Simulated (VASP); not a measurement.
# Fe₃Ge: electron bands by spin

Fe₃Ge in the hexagonal space group P6₃/mmc, with a = 5.124 Å and c = 4.198 Å. An SCAN calculation by VASP (5 × 5 × 5 k-points). The cell of 8 atoms carries a moment of 14.76 μB. Zero is the Fermi level, the same for both spins.

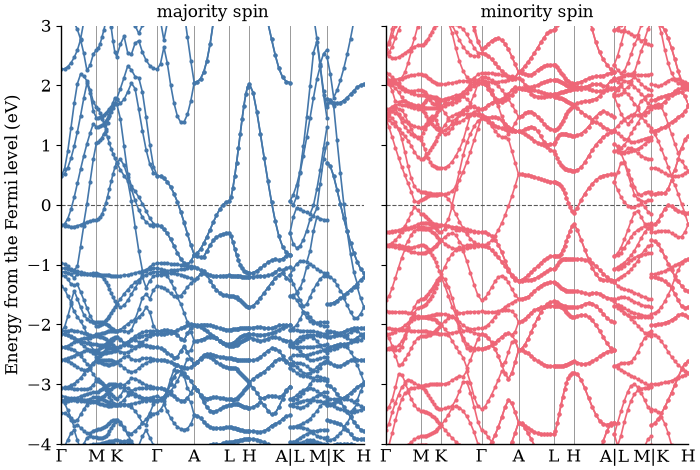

Five majority bands cross the Fermi level. Two minority bands cross the Fermi level. The bands are those of this one magnetic state; whether another order of the moments lies lower isn't tested here. The run leaves out spin–orbit coupling, which splits some of these bands by up to a few tenths of an eV.

The run (VASP, SCF and bands, SCAN, spin-polarised, Fe3Ge, 8 atoms, k-mesh 5×5×5, cutoff 410 eV) took 9.2 min on 4 MPI ranks of Intel Xeon Platinum 8259CL at 2.50GHz (Skylake/Cascade Lake), shared host.
